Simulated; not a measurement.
**Band gap of InP (F-43m) from density functionals to GW**

What gap does each level of theory give for InP (F-43m), and in what time?

Program: an electronic-structure code. Level of theory: density functionals, hybrids and G0W0, plane waves, PAW. Results are calculated unless marked as measured.

## Step 1: Starting point

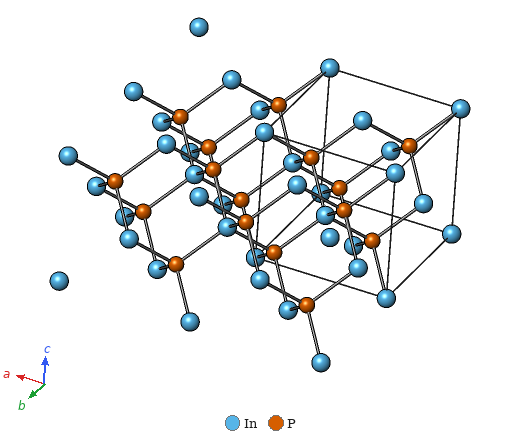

Start, viewed from a free direction; indium blue, phosphorus orange. 2×2×1 cells are drawn. This picture shows the conventional cell, with its axes. Bonds to atoms that aren't drawn are left out. Some periodic images of atoms are drawn too.

Coordinates:

```cif
data_structure
_symmetry_space_group_name_H-M 'P 1'
_symmetry_Int_Tables_number 1
_cell_length_a 4.1498
_cell_length_b 4.1498
_cell_length_c 4.1498
_cell_angle_alpha 60.000
_cell_angle_beta 60.000
_cell_angle_gamma 60.000
_cell_volume 50.53
loop_
_atom_site_label
_atom_site_type_symbol
_atom_site_fract_x
_atom_site_fract_y
_atom_site_fract_z
_atom_site_occupancy
In1 In 0.00000 0.00000 0.00000 1
P2 P 0.25000 0.25000 0.25000 1
```

The cell and positions come from the Crystallography Open Database and are kept as given unless a step says otherwise.

The logs state that the PAW files were generated under PBE.

## Step 2: LDA on the 8×8×8 mesh

This step: DFT, LDA, plane waves, PAW; PAW set soft_1.

File input.yaml:

```yaml
crystal:
  lattice:
    - [0.0, 2.93435, 2.93435]
    - [2.93435, 0.0, 2.93435]
    - [2.93435, 2.93435, 0.0]
  atoms:
    - { symbol: In, position: [0.0, 0.0, 0.0] }
    - { symbol: P, position: [0.25, 0.25, 0.25] }
kpoints:
  mp_grid: { grid: [8, 8, 8] }
  band_path:
    path:
      - [0.0, 0.0, 0.0]
      - [-0.5, -0.5, 0.0]
      - [-0.375, -0.375, 0.25]
      - [-0.375, 0.0, 0.375]
      - [0.0, 0.0, 0.5]
      - [-0.5, -0.25, 0.25]
    npoints: 1
hamiltonian:
  xc: lda
  pseudopotentials: { kind: paw, paw: { folder: soft_1 }, xc_functional: pbe }
scf:
  occupations: { method: fixed }
  n_extra_bands: 4
output:
  eigenvalues: true
```

The run is started by

```bash
$ dft run input.yaml --threads 3 --pin off --max-ram 92160MiB --backend cuda --events-out ev --progress --plain --runs-dir out --devices 1 --max-vram 13GiB
```

Numbers of over 12 decimals in the logs are rounded to 6 here.

Log:

```text
scf.n_extra_bands = 4 over 9 filled bands (N_el = 18.0): the run solves 13 bands
GPUs: using 1 of 1 available (devices: 1).
Engine: dft, x86_64-unknown-linux-gnu
Pseudopotentials: kind: paw
Pseudopotential: In, paw, valence charge 13, recommended cutoff 420 eV (normal), soft_1/In.paw
Pseudopotential: P, paw, valence charge 5, recommended cutoff 420 eV (normal), soft_1/P.paw
Functional definition: SPW92
  exchange = slater_x
  correlation = pw_c
device memory: the entry about to start is reckoned to put 0.7 GiB on a device that reports 32.1 GiB free (of which the cap on the GPU budget leaves the run 13.0 GiB)
GPU FFT provider: cuFFT
GPU libraries: cuBLAS 13.8.2, cuFFT 12.4.0, cuSOLVER 12.3.4
Crystal: 2 atoms, lattice volume = 50.532 Å³
Basis set: ecut = 420 eV, 965 PW (Γ)
Bands: 13, of which v1, the nominal top of the filled ones, is band 9 counted from 1 (8 counted from 0)
Symmetry: 24 space group operations
Space group: F-43m (ITA 216), of the structure as read, at distance tolerance 3.7e-5 Å
k-points: 29 of 512 (time reversal used)
Non-local potential: In, projectors of the file, l = 0: 2, l = 1: 2, l = 2: 2, l = 3: 1
Non-local potential: P, projectors of the file, l = 0: 2, l = 1: 2, l = 2: 1
PAW form: soft (Blöchl's): semilocal exchange-correlation on the pseudo side does not see the compensation charge
PAW frozen core: In, regenerated for the run's functional, and the local potential with it (the file was generated under x = pbe(κ = 0.804, μ = 0.219515), c = pbe(β = 0.066725))
PAW frozen core: P, regenerated for the run's functional, and the local potential with it (the file was generated under x = pbe(κ = 0.804, μ = 0.219515), c = pbe(β = 0.066725))
PAW one-centre angular grid: In, 590 points (default); XC on 64 Gauss nodes
PAW one-centre angular grid: P, 110 points (default); XC on 64 Gauss nodes
Initial density: superposition of atomic densities (chi_scale 0.1, normalization cell, long waves kept (reshape's long-wave potential 0.00 eV rms))
Initial wavefunctions: pseudopotential atomic-orbital guess
GPU buffer pool allocated for 27000 grid points (all kernels)
GPU transforms: local potential and band sums: pruned to the plane-wave sphere, on 27×27×27
Functional: x = slater, c = lda
SCF iter   1: F=—  HF=-6183.846706 eV  |F-HF|=—  |Δ(HF+E_count)|=         —  Δρ=3.21e-2  dr2=7.72e-1  ethr=3.10e-3  ⟨swp⟩=5.0  Hψ=2011  notcnv=0  defer=49
preconditioner: auto → none  [insulator: Δε(μ)=0.787 eV  Ē_g=14.363 eV  n_scr=14 (ndim 8)  ℏωp=22.2 eV  f_vac=0.000  ε∞_Penn≈3.4]
SCF iter   2: F=—  HF=-6183.620226 eV  |F-HF|=—  |Δ(HF+E_count)|=   2.26e-1  Δρ=1.50e-2  dr2=9.11e-2  ethr=3.10e-3  ⟨swp⟩=3.4  Hψ=869  notcnv=0  defer=47
SCF iter   3: F=—  HF=-6183.599662 eV  |F-HF|=—  |Δ(HF+E_count)|=   2.06e-2  Δρ=5.73e-3  dr2=1.20e-2  ethr=5.06e-4  ⟨swp⟩=2.5  Hψ=582  notcnv=0  defer=56
SCF iter   4: F=—  HF=-6183.597141 eV  |F-HF|=—  |Δ(HF+E_count)|=   2.52e-3  Δρ=6.60e-4  dr2=9.54e-5  ethr=6.65e-5  ⟨swp⟩=2.9  Hψ=686  notcnv=0  defer=54
SCF iter   5: F=—  HF=-6183.597127 eV  |F-HF|=—  |Δ(HF+E_count)|=   1.45e-5  Δρ=1.51e-4  dr2=6.01e-6  ethr=5.30e-7  ⟨swp⟩=2.0  Hψ=680  notcnv=0  defer=55
SCF iter   6: F=—  HF=-6183.597126 eV  |F-HF|=—  |Δ(HF+E_count)|=   8.59e-7  Δρ=1.73e-5  dr2=1.39e-7  ethr=3.34e-8  ⟨swp⟩=2.4  Hψ=552  notcnv=0  defer=55
SCF iter   7: F=-6183.597126 eV  HF=-6183.597126 eV  |F-HF|=1.42e-9  |Δ(HF+E_count)|=   1.15e-8  Δρ=1.59e-6  dr2=1.79e-9  ethr=5.56e-10  ⟨swp⟩=7.3  Hψ=1940  notcnv=0
SCF 1 converged in 7 iterations: F = -6183.597126 eV  dr2 = 1.79e-9
[...]
device memory: the entry about to start is reckoned to put 0.7 GiB on a device that reports 39.1 GiB free (of which the cap on the GPU budget leaves the run 13.0 GiB)
NSCF: frozen V_eff on 6 k-points
SCF converged after 7 iterations
Free energy (F): -6183.597126 eV
Harris-Foulkes:  -6183.597126 eV  (|F-HF|=1.42e-9)
Internal energy: -6183.597126 eV  (E = F + TS)
E sigma→0 (E₀):  -6183.597126 eV
Fermi energy:    6.724988 eV
--- Per-component energies (eV) ---
  E_band       = -57.129900
  E_kinetic    = 288.385236
  E_local      = -1338.113696  (includes V_loc(G=0)·N_el)
  E_nonlocal   = 363.878774
  E_hartree    = 533.917684
  E_xc         = -213.791455
  E_vxc        = -151.335102  (∫ρ·V_xc dr)
  E_paw        = -4599.168973  (= ΣΔE_a)
  E_vpaw       = -287.781292  (= ΣTr[D̂ρ^β])
  E_aug_tail   = 0.000080  (compensation charges beyond the density's cutoff)
  E_ewald      = -1219.106662
  E_core_change = 0.401886  (= ΣΔE_core)
  E_smearing   = -0.000000  (= −TS)
  E_closure    = -0.000000  (closes the sum)
  Σ components = -6183.597126   (vs F -6183.597126, Δ=0.00e0)
--- Band table (eV; the first three rows and the last of 29) ---
  k-point 0: bands = [... 5 lower, -4.8052, 6.7250, 6.7250, 6.7250, 7.1829, 10.6830, 10.6830, 10.6830]
  k-point 1: bands = [... 5 lower, -4.6264, 5.1083, 6.5349, 6.5349, 8.1907, 10.8217, 10.9627, 10.9627]
  k-point 2: bands = [... 5 lower, -4.1260, 3.2072, 6.1583, 6.1583, 8.3199, 11.3917, 11.3917, 11.8728]
  k-point 28: bands = [... 5 lower, -2.3192, 1.0133, 3.7370, 3.7683, 10.9028, 10.9737, 12.1165, 12.7687]
```

Wall time 5.5 s (1 × NVIDIA H100 80GB HBM3 (shared by 6 runs) with 3 threads of AMD EPYC 7R13 (Zen 3), shared host); peak memory 0.85 GiB.

Numbers from this step:

```
gap                  : 0.4579 eV
valence top at       : Γ
conduction bottom at : Γ
least direct gap     : 0.4579 eV
```

Over mesh and listed points the gap is 0.458 eV, direct, at k = Γ.

## Step 3: PBE on the 8×8×8 mesh

Levels along a band path and on the mesh show where this functional puts the band edges.

This step: DFT, PBE, plane waves, PAW; PAW set soft_1.

File input.yaml:

```yaml
crystal:
  lattice:
    - [0.0, 2.93435, 2.93435]
    - [2.93435, 0.0, 2.93435]
    - [2.93435, 2.93435, 0.0]
  atoms:
    - { symbol: In, position: [0.0, 0.0, 0.0] }
    - { symbol: P, position: [0.25, 0.25, 0.25] }
kpoints:
  mp_grid: { grid: [8, 8, 8] }
  band_path:
    path:
      - [[0.0, 0.0, 0.0], [-0.5, -0.5, 0.0], [-0.375, -0.375, 0.25]]
      - [[-0.375, 0.0, 0.375], [0.0, 0.0, 0.0], [0.0, 0.0, 0.5], [-0.5, -0.25, 0.25], [-0.5, -0.5, 0.0]]
    npoints: 10
hamiltonian:
  xc: pbe
  pseudopotentials: { kind: paw, paw: { folder: soft_1 } }
scf:
  occupations: { method: fermi_dirac, width: 0.02 }
  n_extra_bands: 4
output:
  eigenvalues: true
  write_density: true
  write_potential: true
  elf: true
  volumetric_format: npy
```

Log:

```text
[...]
GPUs: using 1 of 1 available (devices: 1).
[...]
GPU FFT provider: cuFFT
GPU libraries: cuBLAS 13.8.2, cuFFT 12.4.0, cuSOLVER 12.3.4
Crystal: 2 atoms, lattice volume = 50.532 Å³
Basis set: ecut = 420 eV, 965 PW (Γ)
Bands: 13, of which v1, the nominal top of the filled ones, is band 9 counted from 1 (8 counted from 0)
Symmetry: 24 space group operations
[...]
k-points: 29 of 512 (time reversal used)
[...]
GPU buffer pool allocated for 27000 grid points (all kernels)
[...]
SCF iter   1: F=—  HF=-6354.278631 eV  |F-HF|=—  |Δ(HF+E_count)|=         —  Δρ=3.46e-2  dr2=8.74e-1  ethr=3.10e-3  ⟨swp⟩=7.2  Hψ=2740  notcnv=0
[...]
SCF iter   7: F=-6354.052871 eV  HF=-6354.052871 eV  |F-HF|=6.30e-9  |Δ(HF+E_count)|=   1.35e-7  Δρ=3.75e-6  dr2=4.60e-9  ethr=5.56e-10  ⟨swp⟩=5.2  Hψ=1677  notcnv=0
SCF 1 converged in 7 iterations: F = -6354.052871 eV  dr2 = 4.60e-9
[...]
NSCF: frozen V_eff on 62 k-points, pencils in batches of 32, up to order 60
SCF converged after 7 iterations
Free energy (F): -6354.052871 eV
[...]
Internal energy: -6354.052871 eV  (E = F + TS)
E sigma→0 (E₀):  -6354.052871 eV
Fermi energy:    7.337387 eV
[...]
--- Band table (eV; the first three rows and the last of 29) ---
  k-point 0: bands = [... 5 lower, -4.5095, 6.9803, 6.9803, 6.9803, 7.6725, 11.0695, 11.0695, 11.0695]
  k-point 1: bands = [... 5 lower, -4.3320, 5.4422, 6.7956, 6.7956, 8.6206, 11.2196, 11.3450, 11.3450]
  k-point 2: bands = [... 5 lower, -3.8367, 3.5492, 6.4268, 6.4268, 8.7666, 11.7666, 11.7666, 12.2889]
  k-point 28: bands = [... 5 lower, -2.0714, 1.3995, 4.0456, 4.0881, 11.2704, 11.3442, 12.5400, 13.1851]
```

Run time: 6.4 s. Hardware: 1 × NVIDIA H100 80GB HBM3 (shared by 6 runs) with 3 threads; peak memory 0.9 GiB; 3.6 s of CPU time.

Numbers from this step:

- filled bands: 9
- gap: 0.6922 eV
- valence top at: Γ
- conduction bottom at: Γ
- least direct gap: 0.6922 eV

Over mesh and path the gap is 0.692 eV, direct, at k = Γ. PBE against LDA: 0.692 − 0.458 = +0.234 eV, with the same mesh, files and cutoff, and both edges at the same k points.

## Step 4: PBE+SOC on the 8×8×8 mesh

This run has two-component orbitals with spin-orbit coupling.

This step: DFT, PBE with spin-orbit coupling, plane waves, PAW; PAW set soft_1.

File input.yaml:

```yaml
crystal:
  lattice:
    - [0.0, 2.93435, 2.93435]
    - [2.93435, 0.0, 2.93435]
    - [2.93435, 2.93435, 0.0]
  atoms:
    - { symbol: In, position: [0.0, 0.0, 0.0] }
    - { symbol: P, position: [0.25, 0.25, 0.25] }
kpoints:
  mp_grid: { grid: [8, 8, 8] }
  band_path:
    path:
      - [0.0, 0.0, 0.0]
      - [-0.5, -0.5, 0.0]
      - [-0.375, -0.375, 0.25]
      - [-0.375, 0.0, 0.375]
      - [0.0, 0.0, 0.5]
      - [-0.5, -0.25, 0.25]
    npoints: 1
hamiltonian:
  xc: pbe
  pseudopotentials: { kind: paw_fr, paw: { folder: soft_1 } }
scf:
  occupations: { method: fermi_dirac, width: 0.02 }
  n_extra_bands: 8
magnetization:
  noncollinear: true
  spin_orbit: true
output:
  eigenvalues: true
```

Log:

```text
[...]
GPUs: using 1 of 1 available (devices: 1).
[...]
non-collinear run that drives no moment, with spin-orbit: no starting moment large enough to seed its density (crystal.atoms[].spin), no starting occupations that ask for one, no magnetisation constraint and no magnetic field, so the semilocal B_xc is pinned to zero
[...]
GPU FFT provider: cuFFT
[...]
k-point 0: bands = [... 14 lower, 7.0091, 7.0091, 7.0091, 7.0091, 7.6734, 7.6734, 10.7576, 10.7576, ... 4 higher]
  k-point 1: bands = [... 14 lower, 6.7526, 6.7526, 6.8244, 6.8354, 8.6179, 8.6179, 11.0344, 11.0344, ... 4 higher]
  k-point 2: bands = [... 14 lower, 6.3734, 6.3734, 6.4629, 6.4768, 8.7631, 8.7631, 11.6190, 11.6190, ... 4 higher]
  k-point 28: bands = [... 14 lower, 3.9588, 4.0431, 4.0964, 4.1492, 11.2676, 11.2711, 11.3304, 11.3582, ... 4 higher]
[key lines of the parts left out:]
SCF converged after 7 iterations
Magnetization: |M| = 0.0000 μB,  M = (+0.0000, +0.0000, +0.0000) μB
Free energy (F): -6355.977053 eV
Fermi energy:    7.348250 eV
```

Elapsed: 7.7 s, on 1 × NVIDIA H100 80GB HBM3 (shared by 6 runs) with 3 threads; peak memory 0.89 GiB.

Numbers from this step:

- gap: 0.6643 eV
- valence top at: Γ
- conduction bottom at: Γ
- least direct gap: 0.6643 eV

Over mesh and listed points the gap is 0.664 eV, direct, at k = Γ. PBE+SOC against PBE: 0.664 − 0.692 = −0.028 eV, with the same mesh, set of files (read in its fully relativistic form for the spin-orbit run) and cutoff, and both edges at the same k points. The spin-orbit run sees mesh and listed points alone, so its gap is an upper bound: the coupling can move an edge off these points, the more so as this crystal has no centre of inversion, and the change over the zone, its sign included where it is small, is not known.

## Step 5: r2SCAN on the 8×8×8 mesh

r2SCAN is a meta-GGA: it depends on the kinetic-energy density as well as on the density and its gradient.

This step: DFT, r2SCAN, plane waves, PAW; PAW set soft_1.

input.yaml, the sections that differ from step 4:

```yaml
hamiltonian:
  xc: r2scan
  pseudopotentials: { kind: paw, paw: { folder: soft_1 } }
scf:
  occupations: { method: fixed }
  n_extra_bands: 4
# crystal, kpoints, output: as in step 4
# magnetization: removed
```

Log:

```text
[...]
GPUs: using 1 of 1 available (devices: 1).
[...]
GPU FFT provider: cuFFT
GPU libraries: cuBLAS 13.8.2, cuFFT 12.4.0, cuSOLVER 12.3.4
Crystal: 2 atoms, lattice volume = 50.532 Å³
Basis set: ecut = 500 eV, 1243 PW (Γ), exchange–correlation on 128×128×128 points (64 copies of the dense FFT grid, shifted against one another)
[...]
Fermi energy:    6.802731 eV
[...]
--- Band table (eV; the first three rows and the last of 29) ---
  k-point 0: bands = [... 5 lower, -5.1692, 6.8027, 6.8027, 6.8027, 7.9404, 11.2281, 11.2281, 11.2281]
  k-point 1: bands = [... 5 lower, -4.9822, 5.3047, 6.6124, 6.6124, 8.8247, 11.3951, 11.5146, 11.5146]
  k-point 2: bands = [... 5 lower, -4.4621, 3.3232, 6.2299, 6.2299, 8.9621, 11.9475, 11.9475, 12.5412]
  k-point 28: bands = [... 5 lower, -2.6266, 1.1058, 3.7587, 3.8180, 11.3760, 11.5710, 12.8259, 13.3790]
[key lines of the parts left out:]
SCF converged after 7 iterations
Free energy (F): -6371.796164 eV
```

Elapsed: 7.5 s, on 1 × NVIDIA H100 80GB HBM3 (shared by 6 runs) with 3 threads; peak memory 0.94 GiB.

This step gave:

| Item | Value |
| --- | --- |
| gap | 1.138 eV |
| valence top at | Γ |
| conduction bottom at | Γ |
| least direct gap | 1.138 eV |

Over mesh and listed points the gap is 1.138 eV, direct, at k = Γ. r2SCAN against PBE: 1.138 − 0.692 = +0.446 eV. The runs also differ in plane-wave cutoff (420 eV and 500 eV), so how much of this comes from the functional alone is not known.

## Step 6: HSE06 on the 4×4×4 mesh

HSE06 mixes in a quarter of exact exchange at short range.

This step: DFT, HSE06, plane waves, PAW; PAW set soft_1.

Edit input.yaml of step 5 so:

```diff
@@ -9,3 +9,3 @@
 kpoints:
-  mp_grid: { grid: [8, 8, 8] }
+  mp_grid: { grid: [4, 4, 4] }
   band_path:
@@ -20,3 +20,3 @@
 hamiltonian:
-  xc: r2scan
+  xc: hse06
   pseudopotentials: { kind: paw, paw: { folder: soft_1 } }
```

Log:

```text
[...]
GPUs: using 1 of 1 available (devices: 1).
[...]
davidson cushion auto → on  (no smearing: the cushion is to keep the highest requested band from converging to the state above it; pin scf.eigensolver.cushion to override)
[...]
GPU FFT provider: cuFFT
GPU libraries: cuBLAS 13.8.2, cuFFT 12.4.0, cuSOLVER 12.3.4
Crystal: 2 atoms, lattice volume = 50.532 Å³
Basis set: ecut = 420 eV, 965 PW (Γ)
[...]
Internal energy: -6358.484187 eV  (E = F + TS)
E sigma→0 (E₀):  -6358.484187 eV
Fermi energy:    6.580454 eV
[...]
--- Band table (eV; the first three rows and the last of 8) ---
  k-point 0: bands = [... 5 lower, -6.1100, 6.5805, 6.5805, 6.5805, 8.0893, 11.4944, 11.4944, 11.4944]
  k-point 1: bands = [... 5 lower, -5.3796, 2.9130, 5.9818, 5.9818, 9.1673, 12.2399, 12.2399, 12.8172]
  k-point 2: bands = [... 5 lower, -4.2493, 0.3627, 5.5262, 5.5262, 8.8461, 12.2291, 12.2291, 14.6105]
  k-point 7: bands = [... 5 lower, -3.4585, 0.5422, 3.3796, 3.4543, 11.6228, 11.9697, 13.0710, 13.6134]
[key lines of the parts left out:]
Free energy (F): -6358.484187 eV
```

Elapsed: 12 s, on 1 × NVIDIA H100 80GB HBM3 (shared by 6 runs) with 3 threads; peak memory 1 GiB; 10 s of CPU time.

This step gave:

| Property | Result |
| --- | --- |
| gap | 1.509 eV |
| valence top at | Γ |
| conduction bottom at | Γ |
| least direct gap | 1.509 eV |
| exact-exchange fraction | 0.25 |

Over mesh and listed points the gap is 1.509 eV, direct, at k = Γ. HSE06 against PBE: 1.509 − 0.692 = +0.817 eV. The runs also differ in mesh (8×8×8 and 4×4×4), so how much of this comes from the functional alone is not known.

## Step 7: PBE0 on the 4×4×4 mesh

PBE0 mixes in a quarter of exact exchange at all distances.

This step: DFT, PBE0, plane waves, PAW; PAW set soft_1.

Edit input.yaml of step 6 so:

```diff
@@ -20,3 +20,3 @@
 hamiltonian:
-  xc: hse06
+  xc: pbe0
   pseudopotentials: { kind: paw, paw: { folder: soft_1 } }
```

Log:

```text
[...]
GPUs: using 1 of 1 available (devices: 1).
[...]
GPU FFT provider: cuFFT
GPU libraries: cuBLAS 13.8.2, cuFFT 12.4.0, cuSOLVER 12.3.4
Crystal: 2 atoms, lattice volume = 50.532 Å³
Basis set: ecut = 420 eV, 965 PW (Γ)
Bands: 13, of which v1, the nominal top of the filled ones, is band 9 counted from 1 (8 counted from 0)
Symmetry: 24 space group operations
[...]
k-points: 8 of 64 (time reversal used)
[...]
Internal energy: -6357.966638 eV  (E = F + TS)
E sigma→0 (E₀):  -6357.966638 eV
Fermi energy:    6.227334 eV
[...]
--- Band table (eV; the first three rows and the last of 8) ---
  k-point 0: bands = [... 5 lower, -6.5488, 6.2273, 6.2273, 6.2273, 8.4003, 11.8436, 11.8436, 11.8436]
  k-point 1: bands = [... 5 lower, -5.8176, 2.5087, 5.6224, 5.6224, 9.4950, 12.5974, 12.5974, 13.1757]
  k-point 2: bands = [... 5 lower, -4.6821, -0.0780, 5.1549, 5.1549, 9.1719, 12.5864, 12.5864, 14.9611]
  k-point 7: bands = [... 5 lower, -3.8892, 0.1119, 2.9767, 3.0552, 11.9674, 12.3441, 13.4369, 13.9666]
[key lines of the parts left out:]
Free energy (F): -6357.966638 eV
```

Run time: 13 s. Hardware: 1 × NVIDIA H100 80GB HBM3 (shared by 6 runs) with 3 threads; peak memory 1 GiB; 11 s of CPU time.

Numbers from this step:

```
gap                     : 2.173 eV
valence top at          : Γ
conduction bottom at    : Γ
least direct gap        : 2.173 eV
exact-exchange fraction : 0.25
```

Over mesh and listed points the gap is 2.173 eV, direct, at k = Γ. PBE0 against HSE06: 2.173 − 1.509 = +0.664 eV, with the same mesh, files and cutoff, and both edges at the same k points.

(Continued in part 2 of 2.)

[Paths, hosts, dates, memory and timing lines, banners, echoed tables and standing remarks are left out of the program output.]

[Logs are printed without paths, hosts, clocks, repeated set-up lines and the standing remarks that a program may print on its own settings, such as how far it seeks lower states.]

[Runs of the session that timed out or met a known fault of the program may be left out.]

[Cells called generated may have been cut or substituted from an entry of the Crystallography Open Database or the Materials Project.]

[Hosts, paths, dates, database ids (printed as entryN), source tags and the programs' standing remarks are cut or masked in the printed files.]

[Where an RPA ε∞ is given, it is that of the G0W0 mesh and is not shown converged in it. Names of k-points follow the symmetry that the program found, which can be lower than the space group named. Band edges on a path are those of the sampled points; other points can move an edge, and change direct to indirect where valleys lie close.]

[Hybrid gaps are those of their k-mesh and are not shown converged in it.]
